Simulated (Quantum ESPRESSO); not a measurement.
**Ti K ELNES/XANES of CaTiO3 (perovskite at 1598 K, I4/mcm) from DFT**

What does one-electron theory with a core hole give for the Ti K edge of CaTiO3 (perovskite at 1598 K, I4/mcm)?

Program: Quantum ESPRESSO 7.5. Level of theory: X-ray absorption near-edge structure, plane-wave PAW PBEsol, one-electron final states by a Lanczos continued fraction. Results are calculated unless marked as measured.

### Step 1. Starting point

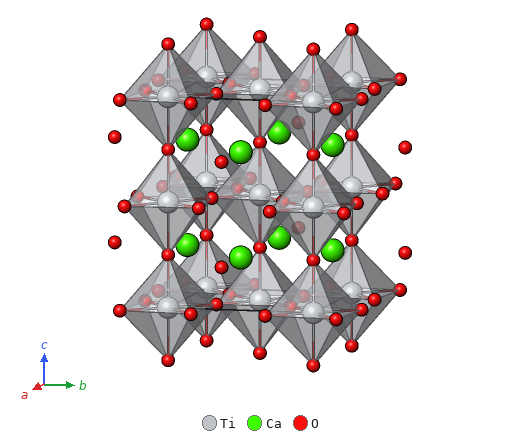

The cell as given, slightly off an axis (titanium light grey, calcium green, oxygen red). This picture shows the conventional cell, with its axes. Some periodic images of atoms are drawn too.

### Step 2. The field without a hole

A plain self-consistent run shows whether there is a gap, which decides the set-up of the core-hole run.

scf.in

```
&control
   calculation='scf', prefix='x', pseudo_dir='../pp', outdir='tmp', tprnfor=.true.
/
&system
   ibrav=0, nat=10, ntyp=4, nbnd=39
   ecutwfc=47, ecutrho=360
   occupations='smearing', smearing='mv', degauss=0.015
/
&electrons
   conv_thr=1.0e-07, electron_maxstep=120
   mixing_beta=0.5
/
ATOMIC_SPECIES
Ti3 1.0 Ti.pbesol-nx-kjpaw.UPF
Ti 1.0 Ti.pbesol-nx-kjpaw.UPF
Ca 1.0 Ca.pbesol-spn-kjpaw.UPF
O 1.0 O.pbesol-n-kjpaw.UPF
CELL_PARAMETERS angstrom
  -2.74920000 2.74920000 3.89140000
  2.74920000 -2.74920000 3.89140000
  2.74920000 2.74920000 -3.89140000
ATOMIC_POSITIONS crystal
Ti3  0.50000000 0.50000000 0.00000000
Ti   0.00000000 0.00000000 0.00000000
Ca   0.25000000 0.75000000 0.50000000
Ca   0.75000000 0.25000000 0.50000000
O    0.77160000 0.72840000 0.50000000
O    0.27160000 0.77160000 0.04320000
O    0.22840000 0.27160000 0.50000000
O    0.72840000 0.22840000 0.95680000
O    0.75000000 0.75000000 0.00000000
O    0.25000000 0.25000000 0.00000000
K_POINTS automatic
7 7 7 0 0 0
```

Ti.pbesol-nx-kjpaw.ld1.in

```
&input
   title='Ti', zed=22., rel=1, iswitch=3, dft='PBESOL',
   config='[Ar] 4s2 4p0 3d2'
/
&inputp
   file_pseudopw='Ti.pbesol-nx-kjpaw.UPF', author='',
   lpaw=.true.,
   pseudotype=3,
   lloc=-1,
   rcloc=2.55,
   which_augfun='PSQ',
   rmatch_augfun_nc=.true.,
   nlcc=.true.,
   new_core_ps=.true.,
   rcore=1.3,
   tm=.true.,
   lgipaw_reconstruction=.true., use_paw_as_gipaw=.true.
/
6
4S  1  0  2.00  0.00  2.00  2.75  0.0
4S  1  0  0.00  3.00  2.00  2.75  0.0
4P  2  1  0.00  0.00  2.00  2.75  0.0
4P  2  1  0.00  3.00  2.00  2.75  0.0
3D  3  2  2.00  0.00  1.20  2.30  0.0
3D  3  2  0.00  0.30  1.20  2.30  0.0
```

Ca.pbesol-spn-kjpaw.ld1.in

```
&input
   title='Ca', zed=20., rel=1, iswitch=3, dft='PBESOL',
   config='[Ar] 4s2 4p0 3d-1'
/
&inputp
   file_pseudopw='Ca.pbesol-spn-kjpaw.UPF', author='',
   lpaw=.true.,
   pseudotype=3,
   lloc=-1,
   rcloc=1.5,
   which_augfun='PSQ',
   rmatch_augfun_nc=.true.,
   nlcc=.true.,
   new_core_ps=.true.,
   rcore=1.0,
   tm=.true.,
   lgipaw_reconstruction=.true., use_paw_as_gipaw=.true.
/
6
3S  1  0  2.00  0.00  1.20  1.30  0.0
4S  2  0  2.00  0.00  1.20  1.30  0.0
3P  2  1  6.00  0.00  1.40  1.60  0.0
4P  3  1  0.00  0.00  1.40  1.60  0.0
3D  3  2  0.00  0.05  1.20  1.70  0.0
3D  3  2  0.00  1.00  1.20  1.70  0.0
```

O.pbesol-n-kjpaw.ld1.in

```
&input
   title='O', zed=8., rel=1, iswitch=3, dft='PBESOL',
   config='[He] 2s2 2p4'
/
&inputp
   file_pseudopw='O.pbesol-n-kjpaw.UPF', author='',
   lpaw=.true.,
   pseudotype=3,
   lloc=-1,
   rcloc=1.1,
   which_augfun='PSQ',
   rmatch_augfun_nc=.true.,
   nlcc=.true.,
   new_core_ps=.true.,
   rcore=0.7,
   tm=.true.,
   lgipaw_reconstruction=.true., use_paw_as_gipaw=.true.
/
4
2S  1  0  2.00  0.00  1.00  1.30  0.0
2S  1  0  0.00  1.00  1.00  1.30  0.0
2P  2  1  4.00  0.00  0.90  1.35  0.0
2P  2  1  0.00  0.05  0.90  1.35  0.0
```

On the command line:

```console
OMP_NUM_THREADS=1 mpirun --oversubscribe --bind-to none -np 4 pw.x -nk 4 -in scf.in > scf.out
```

Output:

```text
     [... banner and references ...]
using ibrav=0 with symmetry is DISCOURAGED, use correct ibrav instead

     G-vector sticks info
     --------------------

     Using Slab Decomposition

     bravais-lattice index     =            0
     lattice parameter (alat)  =      10.3951  a.u.
     unit-cell volume          =     793.9171 (a.u.)^3
     number of atoms/cell      =           10
     number of atomic types    =            4
     number of electrons       =        64.00
     number of Kohn-Sham states=           39
     kinetic-energy cutoff     =      47.0000  Ry
     charge density cutoff     =     360.0000  Ry
     scf convergence threshold =      1.0E-07
     mixing beta               =       0.5000
     number of iterations used =            8  plain     mixing
     Exchange-correlation= SLA  PW   PSX  PSC
                           (   1   4  10   8   0   0   0)

     celldm(1)=  10.395073  celldm(2)=   0.000000  celldm(3)=   0.000000
     celldm(4)=   0.000000  celldm(5)=   0.000000  celldm(6)=   0.000000

     crystal axes: (cart. coord. in units of alat)
               a(1) = (  -0.499779   0.499779   0.707420 )
               a(2) = (   0.499779  -0.499779   0.707420 )
               a(3) = (   0.499779   0.499779  -0.707420 )

     reciprocal axes: (cart. coord. in units 2 pi/alat)
               b(1) = ( -0.000000  1.000443  0.706794 )
               b(2) = (  1.000443 -0.000000  0.706794 )
               b(3) = (  1.000443  1.000443  0.000000 )

     PseudoPot. #1 for Ti:     Pseudo is Projector augmented-wave + core cor, Zval =  4.0

     PseudoPot. #2 for Ti:     Pseudo is Projector augmented-wave + core cor, Zval =  4.0

     PseudoPot. #3 for Ca:     Pseudo is Projector augmented-wave + core cor, Zval = 10.0

     ../pp/O.pbesol-n-kjpaw.UPF
     Pseudo is Projector augmented-wave + core cor, Zval =  6.0
     Shape of augmentation charge: PSQ
     Using radial grid of 1095 points,  4 beta functions with:
                l(1) =   0
                l(2) =   0
                l(3) =   1
                l(4) =   1
     Q(r) pseudized with 0 coefficients

     atomic species   valence    mass     pseudopotential
     Ti3               4.00     1.00000     Ti( 1.00)
     Ti                4.00     1.00000     Ti( 1.00)
     Ca               10.00     1.00000     Ca( 1.00)
     O                 6.00     1.00000     O ( 1.00)

      8 Sym. Ops., with inversion, found

   Cartesian axes

     site n.     atom                  positions (alat units)
         1        Ti3    tau(   1) = (   0.0000000   0.0000000   0.7074198  )
         2        Ti     tau(   2) = (   0.0000000   0.0000000   0.0000000  )
         3        Ca     tau(   3) = (   0.4997786   0.0000000   0.3537099  )
         4        Ca     tau(   4) = (   0.0000000   0.4997786   0.3537099  )
         5        O      tau(   5) = (   0.2282989   0.2714797   0.7074198  )
         6        O      tau(   6) = (   0.2714797  -0.2282989   0.7074198  )
         7        O      tau(   7) = (   0.2714797   0.2282989   0.0000000  )
         8        O      tau(   8) = (   0.2282989   0.7280775   0.0000000  )
         9        O      tau(   9) = (   0.0000000   0.0000000   1.0611296  )
        10        O      tau(  10) = (   0.0000000   0.0000000   0.3537099  )

     number of k points=    52  Marzari-Vanderbilt smearing, width (Ry)=  0.0150
                       cart. coord. in units 2pi/alat
        k(    1) = (   0.0000000   0.0000000   0.0000000), wk =   0.0058309
        k(    2) = (   0.1429204   0.1429204   0.0000000), wk =   0.0233236
        k(    3) = (   0.2858409   0.2858409   0.0000000), wk =   0.0233236
        k(    4) = (   0.4287613   0.4287613   0.0000000), wk =   0.0233236
        k(    5) = (   0.1429204  -0.0000000   0.1009706), wk =   0.0466472
[...]
k(   50) = (   0.4287613   0.1429204   0.0000000), wk =   0.0233236
[...]
estimated scf accuracy    <       0.18594483 Ry

     iteration #  4     ecut=    47.00 Ry     beta= 0.50
     Davidson diagonalization with overlap
     ethr =  2.91E-04,  avg # of iterations =  8.2

     total energy              =    -683.24021765 Ry
     estimated scf accuracy    <       0.17327363 Ry

     iteration #  5     ecut=    47.00 Ry     beta= 0.50
     Davidson diagonalization with overlap
     ethr =  2.71E-04,  avg # of iterations =  3.2

     total energy              =    -683.24714622 Ry
     estimated scf accuracy    <       0.01882754 Ry

[...]
c_bands:  1 eigenvalues not converged
     c_bands:  1 eigenvalues not converged
     c_bands:  1 eigenvalues not converged
     c_bands:  1 eigenvalues not converged
     c_bands:  1 eigenvalues not converged
[...]
WARNING: integrated charge=    63.99998144, expected=    64.00000000

[...]
WARNING: integrated charge=    63.99999133, expected=    64.00000000

[...]
WARNING: integrated charge=    63.99999295, expected=    64.00000000

[...]
c_bands:  1 eigenvalues not converged
[...]
WARNING: integrated charge=    63.99999156, expected=    64.00000000

[...]
WARNING: integrated charge=    63.99999177, expected=    64.00000000

[...]
WARNING: integrated charge=    64.00000982, expected=    64.00000000

[...]
c_bands:  1 eigenvalues not converged
[...]
c_bands:  3 eigenvalues not converged
[...]
total energy              =    -683.26907886 Ry
[...]
iteration # 22     ecut=    47.00 Ry     beta= 0.50
     Davidson diagonalization with overlap
     ethr =  1.76E-09,  avg # of iterations =  2.0

     total energy              =    -683.26907876 Ry
     estimated scf accuracy    <       0.00000079 Ry

     iteration # 23     ecut=    47.00 Ry     beta= 0.50
     Davidson diagonalization with overlap
     ethr =  1.24E-09,  avg # of iterations =  2.1

     total energy              =    -683.26907880 Ry
     estimated scf accuracy    <       0.00000018 Ry

     iteration # 24     ecut=    47.00 Ry     beta= 0.50
     Davidson diagonalization with overlap
     ethr =  2.78E-10,  avg # of iterations =  5.9

     End of self-consistent calculation

          k = 0.0000 0.0000 0.0000 (  4285 PWs)   bands (ev):

   -31.6504 -31.6325 -12.7731 -12.7731 -12.7729 -12.7005 -12.7005 -12.6798
   -10.1093  -9.0210  -8.9770  -8.7581  -8.7262  -8.7262   2.6974   3.0404
     3.0404   3.0554   3.1111   3.1315   4.2671   4.2774   4.2774   6.2117
     6.2521   6.2521   6.9670   6.9804   6.9804   7.2091   7.3320   7.3320
     9.1691   9.1691   9.1747  11.3780  11.6683  11.7162  11.7166

     [... bands of 51 further k-points ...]

     the Fermi energy is     8.3157 ev

!    total energy              =    -683.26907885 Ry
     total all-electron energy =     -7031.205669 Ry
     estimated scf accuracy    <       0.00000002 Ry
     smearing contrib. (-TS)   =       0.00000000 Ry
     internal energy E=F+TS    =    -683.26907885 Ry

     The total energy is F=E-TS. E is the sum of the following terms:
     one-electron contribution =     -67.25129442 Ry
     hartree contribution      =      74.42386059 Ry
     xc contribution           =    -108.76311501 Ry
     ewald contribution        =    -285.45003351 Ry
     one-center paw contrib.   =    -296.22849650 Ry

     convergence has been achieved in  24 iterations

     Forces acting on atoms (cartesian axes, Ry/au):

     atom    1 type  1   force =    -0.00000000    0.00000000   -0.00000000
     atom    2 type  2   force =    -0.00000000    0.00000000    0.00000000
     atom    3 type  3   force =    -0.00000000   -0.00000000    0.00000000
     atom    4 type  3   force =     0.00000000   -0.00000000   -0.00000000
     atom    5 type  4   force =    -0.00965036    0.00964768    0.00000000
     atom    6 type  4   force =     0.00964768    0.00965036    0.00000000
     atom    7 type  4   force =     0.00965036   -0.00964768   -0.00000000
     atom    8 type  4   force =    -0.00964768   -0.00965036   -0.00000000
     atom    9 type  4   force =    -0.00000000   -0.00000000   -0.00000118
     atom   10 type  4   force =     0.00000000    0.00000000    0.00000118

     Total force =     0.027292     Total SCF correction =     0.000045

     XML data file, charge density, pseudopotentials, collected wavefunctions

=------------------------------------------------------------------------------=
   JOB DONE.
=------------------------------------------------------------------------------=
```

The job ended after 3 min (4 MPI ranks of Arm Neoverse V1, shared host; peak memory 0.23 GiB).

Absorbing atoms carry a label of their own (element plus a letter or digit), as the spectrum program needs them as separate species.

The mesh shows a gap of 1.83 eV, so the hole is first treated in a charged cell, without the excited electron.

### Step 3. Spectrum without a core hole, Ti atom 1

Without a hole the spectrum is the empty density of states of the right symmetry on the absorber, weighted by matrix elements. It needs only the small cell and serves as the baseline.

The absorber has 6 O at 1.95 Å (octahedral, site symmetry 4/m).

xspectra.in

```
&input_xspectra
   calculation='xanes_dipole', edge='K'
   prefix='x', outdir='tmp', xiabs=1, xe0=8.252
   xonly_plot=.false., x_save_file='xanes.sav'
   xniter=3000, xcheck_conv=20, xerror=0.005
   xcoordcrys=.false., xepsilon(1)=1, xepsilon(2)=0, xepsilon(3)=0
/
&plot
   xnepoint=413, xemin=-10, xemax=45, terminator=.true., cut_occ_states=.true.
   xgamma=0.4
/
&pseudos
   filecore='../Ti.wfc'
/
&cut_occ
   cut_desmooth=0.1, cut_stepl=0.05, cut_stepu=0.05, cut_ierror=1e-5
/
5 5 5 0 0 0
```

On the command line:

```console
OMP_NUM_THREADS=1 mpirun --oversubscribe --bind-to none -np 4 xspectra.x -nk 4 -in xspectra.in > xspectra.out
```

Output:

```text
     [... banner and references ...]
Reading input_file

     calculation: xanes_dipole

     xepsilon  [cartesian coordinates]:   1.000000   0.000000   0.000000

     xonly_plot: FALSE
        => complete calculation: Lanczos + spectrum plot

     filecore (core-wavefunction file): ../Ti.wfc

     main plot parameters:
        cut_occ_states: TRUE
        gamma_mode:  constant
        -> using xgamma [eV]:  0.40
        xemin [eV]: -10.00
        xemax [eV]:  45.00
        xnepoint:  413
        xe0 [eV]:   8.252000 (energy zero read in input file)

[...]
Results of STEP 1 successfully written in x_save_file
     x_save_file name:
     ->  xanes.sav
     x_save_file version:  2

     ... End STEP 1 ...

     ... Begin STEP 2 ...

     The spectrum is calculated using the following parameters:
        xe0 [eV]:    8.2520
        the occupied states are elimintate from the spectrum
        xemin [eV]: -10.00
        xemax [eV]:  45.00
        xnepoint:  413
        constant broadening parameter [eV]:    0.400
        Core level energy [eV]:  -4966.
         (from electron binding energy of neutral atoms in X-ray data booklet)

     Cross-section successfully written in xanes.dat

     ... End STEP 2 ...

                                END JOB XSpectra
```

Elapsed: 2.8 min, on 4 MPI ranks; peak memory 0.15 GiB; 11 min of CPU time.

The Ti K spectrum, Ti atom 1, no core hole (energy from the lowest empty level; intensity scaled to a mean of 1 over the first 20 eV; the points at xe0, where the cut of filled states can leave a spike, are interpolated; polarised curves are means over the symmetry-equivalent atoms):

```
E (eV)  isotropic  ε ⊥ c  ε ∥ c
  -2.0       0.02   0.02   0.02
  -0.5       0.03   0.03   0.03
   1.0       0.06   0.06   0.05
   2.5       0.13   0.13   0.13
   4.0       0.43   0.43   0.44
   5.5       0.34   0.34   0.35
   7.0       0.13   0.13   0.13
   8.5       0.16   0.16   0.16
  10.0       0.34   0.35   0.32
  11.5       0.39   0.40   0.38
  13.0       1.27   1.28   1.25
  14.5       4.00   4.04   3.92
  16.0       2.19   2.21   2.17
  17.5       1.76   1.85   1.60
  19.0       1.13   1.17   1.04
  20.5       2.41   2.65   1.94
  22.0       3.89   3.42   4.82
  23.5       4.27   4.18   4.45
  25.0       2.58   2.66   2.44
  26.5       2.09   2.13   2.00
  28.0       2.24   2.23   2.27
  29.5       3.01   3.13   2.78
  31.0       3.05   3.05   3.05
```

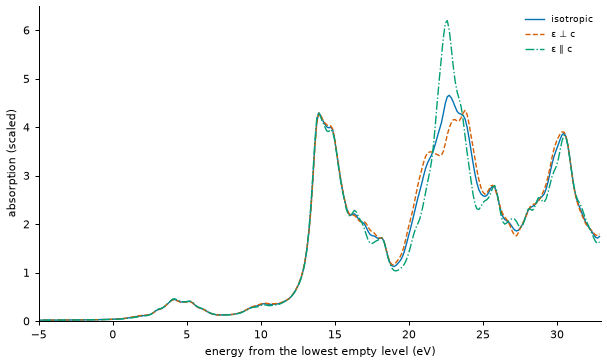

The Ti K edge, Ti atom 1, no core hole: main maxima at 13.9, 22.7 and 25.7 eV.

Main maxima below 30 eV (height): 4.2 eV (0.44), 13.9 eV (4.29), 22.7 eV (4.66) and 25.7 eV (2.79). A K edge sees empty p states. The first eV above the zero hold little dipole weight, as the lowest empty bands are of d character; the main edge, of 4p character, rises through 0.6 near 12 eV above the zero.

### Step 4. Another broadening

The final state's lifetime shortens with energy, so measured features broaden above the edge; the saved Lanczos coefficients are redrawn with a width that grows.

xspectra_plot.in

```
&input_xspectra
   calculation='xanes_dipole', edge='K'
   prefix='x', outdir='tmp', xiabs=1, xe0=8.252
   xonly_plot=.true., x_save_file='xanes.sav'
   xniter=3000, xcheck_conv=20, xerror=0.005
   xcoordcrys=.false., xepsilon(1)=1, xepsilon(2)=0, xepsilon(3)=0
/
&plot
   xnepoint=413, xemin=-10, xemax=45, terminator=.true., cut_occ_states=.true.
   gamma_mode='variable', gamma_energy(1)=4, gamma_energy(2)=25, gamma_value(1)=0.47, gamma_value(2)=4
/
&pseudos
   filecore='../Ti.wfc'
/
&cut_occ
   cut_desmooth=0.1, cut_stepl=0.05, cut_stepu=0.05, cut_ierror=1e-5
/
5 5 5 0 0 0
```

On the command line:

```console
OMP_NUM_THREADS=1 xspectra.x -in xspectra_plot.in > xspectra_plot.out
```

Output:

```text
     [... banner and references ...]
Reading input_file
     -------------------------------------------------------------------------

     calculation: xanes_dipole

     xonly_plot: TRUE
        => only the spectrum plot

     main plot parameters:
        cut_occ_states: TRUE
        gamma_mode:  variable
        -> first, constant up to point ( 4.00, 0.47) [eV]
        -> then, linear up to point (25.00, 4.00) [eV]
        -> finally, constant up to xemax
        xemin [eV]: -10.00
        xemax [eV]:  45.00
        xnepoint:  413
[...]
xemin [eV]: -10.00
        xemax [eV]:  45.00
        xnepoint:  413
        energy-dependent broadening parameter:
         -> first, constant up to point ( 4.00, 0.47) [eV]
         -> then, linear up to point (25.00, 4.00) [eV]
         -> finally, constant up to xemax
        Core level energy [eV]:  -4966.
         (from electron binding energy of neutral atoms in X-ray data booklet)

     Cross-section successfully written in xanes.dat

     -------------------------------------------------------------------------
                                END JOB XSpectra
     -------------------------------------------------------------------------
[key lines of the parts left out:]
Fermi level [eV]:   7.3350
```

Elapsed: 4.1 s, on 1 MPI rank; peak memory 0.05 GiB.

With a Lorentzian half width 0.47 eV up to 4 eV, rising linearly to 4 eV at 25 eV (counted from xe0, 0.9 eV below the zero used here), the maxima are 4.2 eV (0.40), 14.8 eV (2.13) and 23.0 eV (2.51).

### Step 5. Reference energy of the cell

The photon energy needs a difference of total energies, so the cell and mesh of the coming hole run are first run without a hole.

scf.in

```
&control
   calculation='scf', prefix='x', pseudo_dir='../pp', outdir='tmp', tprnfor=.true.
/
&system
   ibrav=0, nat=10, ntyp=3, nbnd=36
   ecutwfc=47, ecutrho=360
   occupations='fixed'
/
&electrons
   conv_thr=1.0e-07, electron_maxstep=120
   mixing_beta=0.5
/
ATOMIC_SPECIES
Ti 1.0 Ti.pbesol-nx-kjpaw.UPF
Ca 1.0 Ca.pbesol-spn-kjpaw.UPF
O 1.0 O.pbesol-n-kjpaw.UPF
CELL_PARAMETERS angstrom
  -5.49840000 0.00000000 0.00000000
  0.00000000 5.49840000 0.00000000
  2.74920000 -2.74920000 -3.89140000
ATOMIC_POSITIONS crystal
Ti   0.50000000 0.50000000 0.00000000
Ti   0.00000000 0.00000000 0.00000000
Ca   0.25000000 0.75000000 0.50000000
Ca   0.75000000 0.25000000 0.50000000
O    0.27160000 0.77160000 0.00000000
O    0.22840000 0.27160000 0.00000000
O    0.72840000 0.22840000 0.00000000
O    0.77160000 0.72840000 0.00000000
O    0.25000000 0.25000000 0.50000000
O    0.75000000 0.75000000 0.50000000
K_POINTS automatic
5 5 5 0 0 0
```

On the command line:

```console
OMP_NUM_THREADS=1 mpirun --oversubscribe --bind-to none -np 4 pw.x -nk 4 -in scf.in > scf.out
```

Output:

```text
     [... banner and references ...]
[banner, memory and clock lines left out]
using ibrav=0 with symmetry is DISCOURAGED, use correct ibrav instead

     G-vector sticks info

     bravais-lattice index     =            0
     lattice parameter (alat)  =      10.3905  a.u.
     unit-cell volume          =     793.9171 (a.u.)^3
     number of atoms/cell      =           10
     number of atomic types    =            3
     number of electrons       =        64.00
[...]
Forces acting on atoms (cartesian axes, Ry/au):

     atom    1 type  1   force =     0.00000000    0.00000000   -0.00000000
     atom    2 type  1   force =     0.00000000    0.00000000    0.00000000
     atom    3 type  2   force =     0.00000000    0.00000000   -0.00000000
[...]
atom    9 type  3   force =     0.00000000    0.00000000    0.00000000
     atom   10 type  3   force =     0.00000000    0.00000000   -0.00000000

     Total force =     0.027327     Total SCF correction =     0.000014

     XML data file, charge density, pseudopotentials, collected wavefunctions
[key lines of the parts left out:]
!    total energy              =    -683.26903301 Ry
convergence has been achieved in  27 iterations
```

It took 96 s on 4 MPI ranks; peak memory 0.2 GiB.

Reference energy: -95664.426 eV with the cores included.

(Continued in part 2 of 3.)

[Banner, clock and machine lines of the logs are left out without a mark of their own.]

[Logs are printed without paths, hosts, clocks, repeated set-up lines and the standing remarks that a program may print on its own settings, such as how far it seeks lower states.]

[Hosts, paths, dates, database ids (printed as entryN), source tags and the programs' standing remarks are cut or masked in the printed files.]

[Lists of maxima count a maximum above −3 eV only where it reaches 4 % of the highest in the window and stands out from its surroundings by 2 % of it (1.5 % where it reaches 55 %); shoulders and weaker maxima are passed over, and of the rest the first, up to two pre-edge ones and the few strongest are named.]
